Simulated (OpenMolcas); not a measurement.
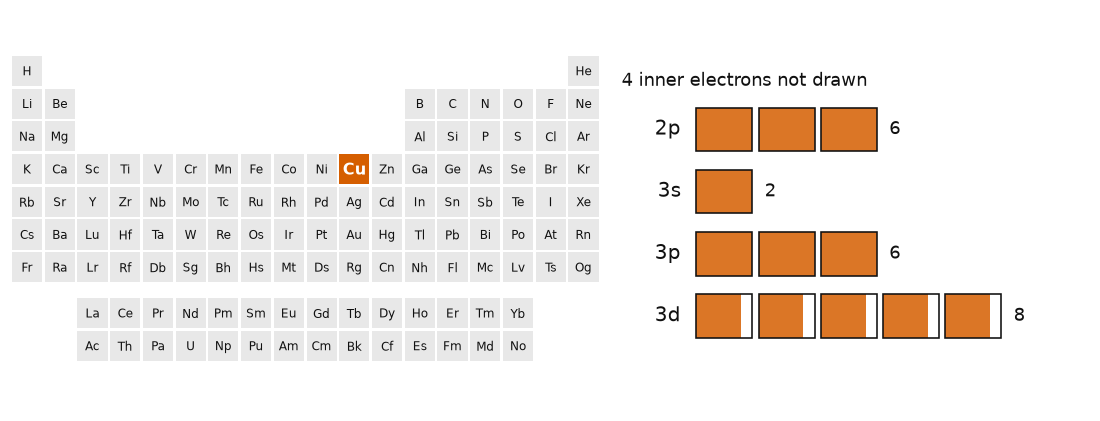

Fig. 1: Left, the place of copper in the periodic table; right, the outer shells of the leading configuration of the lowest level: a box for each of the 2l + 1 orbitals, shaded by the share of the shell that is filled, with the electron count at the right.

# Multiconfigurational calculation, with input and output: Cu³⁺

System: Cu³⁺, among 4 point charges of −1 e at 1.87 Å, tetrahedron (Td), whose field is part of the energies.
Method: state-averaged CASSCF, active space 8 electrons in the shell 3d, basis ANO-RCC-VDZP, DKH2 scalar Hamiltonian, spin-orbit coupling by RASSI with atomic mean-field integrals (OpenMolcas).

**Input**
```
&GATEWAY
Coord
1

Cu 0.0 0.0 0.0
Basis=ANO-RCC-VDZP
Group=NoSym
NoMove
AngMom=0.0 0.0 0.0
AMFI
XField
4 Angstrom 0
1.079645 1.079645 1.079645 -1.000000
1.079645 -1.079645 -1.079645 -1.000000
-1.079645 1.079645 -1.079645 -1.000000
-1.079645 -1.079645 1.079645 -1.000000
&SEWARD
&RASSCF
FileOrb=start.orb
Symmetry=1
Spin=3
nActEl=8 0 0
Inactive=9
Ras2=5
CIRoot=10 10 1
SDav=10
CIMx=300
Iter=120 100
PrWF=0.3
OrbListing=Nothing
MaxOrb=0
>>> COPY $Project.JobIph JOB001
&RASSCF
FileOrb=start.orb
Symmetry=1
Spin=1
nActEl=8 0 0
Inactive=9
Ras2=5
CIRoot=15 15 1
SDav=15
CIMx=300
Iter=120 100
PrWF=0.3
OrbListing=Nothing
MaxOrb=0
>>> COPY $Project.JobIph JOB002
&RASSI
NrOfJobIphs=2 10 15
1 2 3 4 5 6 7 8 9 10
1 2 3 4 5 6 7 8 9 10 11 12 13 14 15
IphNames
JOB001
JOB002
EJob
SpinOrbit
DIPRint=1.0
SOCoupling=1000.0
Subsets=2
Property=9
'ANGMOM' 1 'ANGMOM' 2 'ANGMOM' 3 'MLTPL  1' 1 'MLTPL  1' 2 'MLTPL  1' 3
'AMFI' 1 'AMFI' 2 'AMFI' 3
SOProperty=3
'ANGMOM' 1 'ANGMOM' 2 'ANGMOM' 3
```

The file start.orb holds starting orbitals from an earlier step. A driver script formed the levels outside the program, from RASSI's spin-orbit matrix and the active-space energies, averaged over the components of each term or state.

Command:
```bash
OMP_NUM_THREADS=1 MOLCAS_MEM=1689 MOLCAS_PROJECT=a pymolcas a.inp > a.log  # once for each step of the input, in one work folder
```

**The program's output (extracts)**
```
--- SEWARD ---
Basis set label: CU.ANO-RCC...5S4P2D1F.

      Electronic valence basis set:
      ------------------
      Associated Effective Charge  29.000000 au
      Associated Actual Charge     29.000000 au
      Nuclear Model: Point charge

      Shell  nPrim  nBasis  Cartesian Spherical Contaminant
         s      21       5        X
         p      15       4        X
         d      10       2                 X
         f       6       1                 X
                  Relativistic Douglas-Kroll-Hess integrals:
                    - DKH order of Hamiltonian: 2
                    - DKH order of Properties : 0
                  Atomic mean-field integrals
--- RASSCF ---
Wave function specifications:
      -----------------------------

      Number of closed shell electrons          18
      Number of electrons in active shells       8
      Max number of holes in RAS1 space          0
      Max nr of electrons in RAS3 space          0
      Number of inactive orbitals                9
      Number of active orbitals                  5
      Number of secondary orbitals              20
      Spin quantum number                      1.0
      State symmetry                             1
Orbital specifications:
      -----------------------

      Symmetry species                           1
                                                 a
      Frozen orbitals                            0
      Inactive orbitals                          9
      Active orbitals                            5
      RAS1 orbitals                              0
      RAS2 orbitals                              5
      RAS3 orbitals                              0
      Secondary orbitals                        20
      Deleted orbitals                           0
      Number of basis functions                 34
      Number of CSFs                            10
      Number of root(s) required                10
      Iter CI   SX   CI       RASSCF       Energy    max ROT     max BLB   max BLB  Level Ln srch  Step   QN
          iter iter root      energy       change     param      element    value   shift minimum  type update
 Nr of preliminary CI iterations:   1
      Total energies have been shifted. Add                -1000.00 au
        1   1    6    0  -653.86440017    0.00E+00  -1.47E-01*  10  23 1  7.46E-01*  0.00   0.00    SX    NO
        2   1    7    0  -654.17084813   -3.06E-01*  7.98E-02    7  20 1  4.85E-01*  0.00   0.00    SX    NO
        3   1    6    0  -654.21651698   -4.57E-02*  6.53E-02    9  22 1 -2.87E-01*  0.00   0.00    SX    NO
        4   1    7    0  -654.24346179   -2.69E-02*  5.10E-02    9  22 1  2.33E-01*  0.00   0.00    SX    NO
        5   1    6    0  -654.25472021   -1.13E-02* -2.08E-02    8  21 1 -1.85E-01*  0.00   0.55    LS   YES
        6   1    6    0  -654.27904872   -2.43E-02* -2.60E-03   10  23 1  1.70E-02*  0.00   1.11    QN   YES
        7   1    5    0  -654.27928452   -2.36E-04* -6.49E-05    9  22 1  1.15E-03*  0.00   0.97    QN   YES
        8   1    4    0  -654.27928498   -4.60E-07* -6.87E-06    7  20 1  9.20E-05   0.00   1.05    QN   YES
        9   1    3    0  -654.27928499   -3.95E-09  -1.08E-06   13  26 1  5.05E-06   0.00   1.09    QN   YES
      Convergence after  9 iterations
       10   1    3    0  -654.27928499   -4.52E-11  -1.08E-06   11  20 1 -4.68E-07   0.00   1.09    QN   YES
      Natural orbitals and occupation numbers for root  1
      sym 1:   1.015129   2.000000   1.984871   1.984871   1.015129
      Natural orbitals and occupation numbers for root  2
      sym 1:   1.955595   1.044405   1.955595   1.044405   2.000000
      Natural orbitals and occupation numbers for root  3
      sym 1:   2.000000   1.920724   1.079276   1.079276   1.920724
::    RASSCF root number  1 Total energy:  -1654.31152832
::    RASSCF root number  2 Total energy:  -1654.31152832
::    RASSCF root number  3 Total energy:  -1654.31152832
::    RASSCF root number  4 Total energy:  -1654.30864770
::    RASSCF root number  5 Total energy:  -1654.30864770
::    RASSCF root number  6 Total energy:  -1654.30864770
::    RASSCF root number  7 Total energy:  -1654.30506366
::    RASSCF root number  8 Total energy:  -1654.20908604
::    RASSCF root number  9 Total energy:  -1654.20908604
::    RASSCF root number 10 Total energy:  -1654.20908604
--- RASSCF ---
Wave function specifications:
      -----------------------------

      Number of closed shell electrons          18
      Number of electrons in active shells       8
      Max number of holes in RAS1 space          0
      Max nr of electrons in RAS3 space          0
      Number of inactive orbitals                9
      Number of active orbitals                  5
      Number of secondary orbitals              20
      Spin quantum number                      0.0
      State symmetry                             1
Orbital specifications:
      -----------------------

      Symmetry species                           1
                                                 a
      Frozen orbitals                            0
      Inactive orbitals                          9
      Active orbitals                            5
      RAS1 orbitals                              0
      RAS2 orbitals                              5
      RAS3 orbitals                              0
      Secondary orbitals                        20
      Deleted orbitals                           0
      Number of basis functions                 34
      Number of CSFs                            15
      Number of root(s) required                15
      Iter CI   SX   CI       RASSCF       Energy    max ROT     max BLB   max BLB  Level Ln srch  Step   QN
          iter iter root      energy       change     param      element    value   shift minimum  type update
 Nr of preliminary CI iterations:   1
      Total energies have been shifted. Add                -1000.00 au
        1   1    5    0  -654.18258910    0.00E+00   3.27E-03   13  26 1 -1.27E-02*  0.00   0.00    SX    NO
        2   1    6    0  -654.18266715   -7.80E-05* -2.05E-03    9  20 1 -1.10E-02*  0.00   0.00    SX    NO
        3   1    6    0  -654.18268649   -1.93E-05* -1.84E-03    9  20 1  7.77E-03*  0.00   0.00    SX    NO
        4   1    6    0  -654.18269939   -1.29E-05* -1.54E-03    9  20 1 -6.80E-03*  0.00   0.00    SX    NO
        5   1    6    0  -654.18270873   -9.33E-06* -7.05E-04    9  20 1  5.73E-03*  0.00   0.54    LS   YES
        6   1    3    0  -654.18273222   -2.35E-05* -3.55E-06   13  26 1 -2.16E-05   0.00   1.00    QN   YES
        7   1    3    0  -654.18273223   -3.98E-10   2.24E-07    9  20 1 -2.40E-06   0.00   1.06    QN   YES
      Convergence after  7 iterations
        8   1    3    0  -654.18273223   -3.64E-12   2.24E-07    9  20 1 -2.93E-07   0.00   1.06    QN   YES
      Natural orbitals and occupation numbers for root  1
      sym 1:   1.402024   1.999926   1.591184   1.603348   1.403518
      Natural orbitals and occupation numbers for root  2
      sym 1:   1.991405   1.395160   1.666013   1.411111   1.536311
      Natural orbitals and occupation numbers for root  3
      sym 1:   1.462070   1.560125   1.999823   1.448360   1.529622
::    RASSCF root number  1 Total energy:  -1654.22730291
::    RASSCF root number  2 Total energy:  -1654.22730291
::    RASSCF root number  3 Total energy:  -1654.22730291
::    RASSCF root number  4 Total energy:  -1654.22560300
::    RASSCF root number  5 Total energy:  -1654.22560300
::    RASSCF root number  6 Total energy:  -1654.18096289
::    RASSCF root number  7 Total energy:  -1654.18096289
::    RASSCF root number  8 Total energy:  -1654.18096289
::    RASSCF root number  9 Total energy:  -1654.17943807
::    RASSCF root number 10 Total energy:  -1654.17943807
::    RASSCF root number 11 Total energy:  -1654.17921081
::    RASSCF root number 12 Total energy:  -1654.17921081
::    RASSCF root number 13 Total energy:  -1654.17921081
::    RASSCF root number 14 Total energy:  -1654.17860247
::    RASSCF root number 15 Total energy:  -1653.98986892
--- RASSI ---
SPIN-FREE ENERGIES:
  (Shifted by EMIN (a.u.) =      -1654.3115283243)

 SF State       Relative EMIN(au)   Rel lowest level(eV)    D:o, cm**(-1)      L_eff

     1             0.0000000000        0.0000000000              0.0000         3.0
     2             0.0000000000        0.0000000000              0.0000         3.0
     3             0.0000000000        0.0000000000              0.0000         3.0
     4             0.0028806227        0.0783857360            632.2236         3.0
     5             0.0028806227        0.0783857360            632.2236         3.0
     6             0.0028806227        0.0783857360            632.2236         3.0
     7             0.0064646688        0.1759125997           1418.8308         3.0
    11             0.0842254118        2.2918902112          18485.3412         2.0
    12             0.0842254118        2.2918902112          18485.3412         2.0
    13             0.0842254118        2.2918902112          18485.3412         2.0
    14             0.0859253286        2.3381473046          18858.4298         2.0
    15             0.0859253286        2.3381473046          18858.4298         2.0
    10             0.1024422852        2.7875965913          22483.4828         1.0
     8             0.1024422852        2.7875965913          22483.4828         1.0
     9             0.1024422852        2.7875965913          22483.4828         1.0
    16             0.1305654306        3.5528663616          28655.7997         4.0
    17             0.1305654306        3.5528663616          28655.7997         4.0
    18             0.1305654306        3.5528663616          28655.7997         4.0
    19             0.1320902502        3.5943588162          28990.4590         4.0
    20             0.1320902502        3.5943588162          28990.4590         4.0
    21             0.1323175165        3.6005430477          29040.3381         4.0
    22             0.1323175165        3.6005430477          29040.3381         4.0
    23             0.1323175165        3.6005430477          29040.3381         4.0
    24             0.1329258533        3.6170967353          29173.8526         4.0
    25             0.3216594010        8.7527982010          70596.0785         0.0
     Dipole printing threshold changed to   1.00000000E+00

++ Dipole transition strengths (spin-free states):
   -----------------------------------------------
     for osc. strength at least  1.00000000E+00

  ( Max oscillator strength is only    3.8922348413110086E-008 )
--
Eigenvalues of complex Hamiltonian:
   -----------------------------------
  (Shifted by EMIN (a.u.) =      -1654.3115283243)

 SO State       Relative EMIN(au)   Rel lowest level(eV)    D:o, cm**(-1)     J-value

     1            -0.0066172640        0.0000000000              0.0000         3.2
     2            -0.0057363325        0.0239713678            193.3421         2.9
     3            -0.0057363325        0.0239713678            193.3421         3.3
     4            -0.0057363325        0.0239713678            193.3421         3.3
     5            -0.0048993766        0.0467460980            377.0327         3.1
     6            -0.0048993766        0.0467460980            377.0327         3.3
     7            -0.0030095185        0.0981717562            791.8086         3.4
     8            -0.0030095185        0.0981717562            791.8086         3.0
     9            -0.0030095185        0.0981717562            791.8086         3.0
    10             0.0041573871        0.2931931928           2364.7626         3.0
    11             0.0041573871        0.2931931928           2364.7626         2.1
    12             0.0041573871        0.2931931928           2364.7626         2.1
    13             0.0041895595        0.2940686490           2371.8236         2.4
    14             0.0041895595        0.2940686490           2371.8236         2.3
    15             0.0041895595        0.2940686490           2371.8236         2.4
    16             0.0050461531        0.3173777484           2559.8242         2.4
    17             0.0092330797        0.4313098260           3478.7484         2.0
    18             0.0092330797        0.4313098260           3478.7484         1.1
    19             0.0117290249        0.4992279545           4026.5450         1.9
    20             0.0117290249        0.4992279544           4026.5450         1.2
    21             0.0117290249        0.4992279545           4026.5450         1.9
    22             0.0826816647        2.4299476398          19598.8495         1.8
    23             0.0826816647        2.4299476398          19598.8495         1.4
    24             0.0826816647        2.4299476398          19598.8495         1.4
    25             0.0840570532        2.4673738684          19900.7123         1.9
    26             0.0840570532        2.4673738684          19900.7123         1.2
    27             0.1024467656        2.9677834364          23936.7877         1.1
    28             0.1024467656        2.9677834364          23936.7877         1.8
    29             0.1024467656        2.9677834364          23936.7877         1.7
    30             0.1027144409        2.9750672521          23995.5356         1.0
    31             0.1027144409        2.9750672521          23995.5356         2.0
    32             0.1046011544        3.0264073421          24409.6214         1.0
    33             0.1046011544        3.0264073421          24409.6214         0.6
    34             0.1046011544        3.0264073421          24409.6214         0.7
    35             0.1062422243        3.0710631274          24769.7946         0.0
    36             0.1307064532        3.7367687106          30139.0722         3.3
    37             0.1307064532        3.7367687106          30139.0722         3.1
    38             0.1307064532        3.7367687106          30139.0722         3.2
    39             0.1322332893        3.7783160378          30474.1740         2.8
    40             0.1322332893        3.7783160378          30474.1740         3.5
    41             0.1324526849        3.7842860941          30522.3258         2.7
Weights of the five most important spin-orbit-free states for each spin-orbit state.

 SO State  Total energy (au)           Spin-free states, spin, and weights
 -------------------------------------------------------------------------------------------------------
    1        -0.006617       1 1.0  0.3330    3 1.0  0.3330    2 1.0  0.3330   24 0.0  0.0010    9 1.0  0.0000
    2        -0.005736       3 1.0  0.3748    2 1.0  0.3501    6 1.0  0.0979    5 1.0  0.0799    4 1.0  0.0656
    3        -0.005736       1 1.0  0.3630    3 1.0  0.2475    2 1.0  0.1452    4 1.0  0.0908    5 1.0  0.0807
    4        -0.005736       1 1.0  0.3619    2 1.0  0.2604    3 1.0  0.1334    4 1.0  0.0870    5 1.0  0.0828
    5        -0.004899       6 1.0  0.3140    3 1.0  0.2136    4 1.0  0.1383    1 1.0  0.1272    2 1.0  0.1117
    6        -0.004899       5 1.0  0.2701    4 1.0  0.2260    2 1.0  0.1900    1 1.0  0.1745    3 1.0  0.0880
    7        -0.003010       5 1.0  0.2370    6 1.0  0.2352    7 1.0  0.2280    3 1.0  0.1141    2 1.0  0.0776
    8        -0.003010       4 1.0  0.2448    7 1.0  0.2280    6 1.0  0.2271    1 1.0  0.1154    2 1.0  0.1142
    9        -0.003010       5 1.0  0.2350    7 1.0  0.2280    4 1.0  0.2274    3 1.0  0.1155    1 1.0  0.0763
   10         0.004157       5 1.0  0.3779    6 1.0  0.3758    3 1.0  0.0970    1 1.0  0.0773    2 1.0  0.0695
   11         0.004157       4 1.0  0.3773    6 1.0  0.3762    2 1.0  0.1214    1 1.0  0.0784    3 1.0  0.0439
   12         0.004157       4 1.0  0.3764    5 1.0  0.3756    3 1.0  0.1029    1 1.0  0.0880    2 1.0  0.0528
```

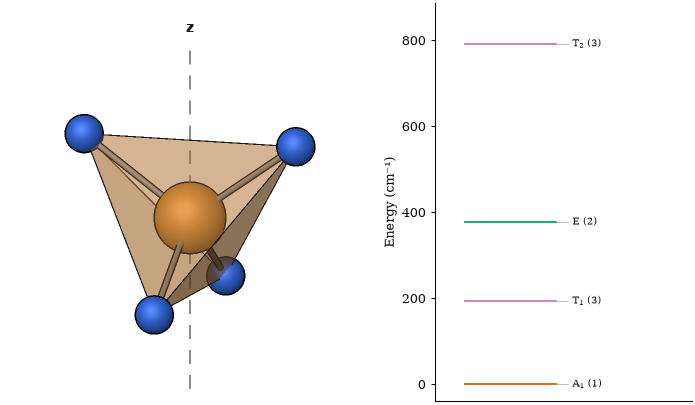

Fig. 2: Cu³⁺ (3d⁸) among 4 point charges of −1 e at 1.87 Å, arranged as: tetrahedron (Td), with its levels. Labels give the representation in O, Td, D4 or D3 as the site allows (double group for half-integer spin) where it could be assigned and, in brackets, the degeneracy; spin-free states, where drawn, share the zero of the spin-orbit levels. The ground level is A₁, non-degenerate, 100 % from states of spin multiplicity 3. The next level lies at 193 cm⁻¹ (T₁).

**Key numbers**

- outcome: converged
- energy of the lowest spin-free term: −1654.31153 hartree
- energy of the lowest spin-orbit level: −1654.31815 hartree
- largest spread among components of a term: 0.0 cm⁻¹
- hardware: 1 thread of Arm Neoverse V1, 24 GiB of memory available, shared host
- wall time: 5.2 s

**Remarks**

Without dynamic correlation the splittings between terms come out too large, often by 20 to 50 %. Caveats: point charges lack covalency, field too small at true ligand charges.
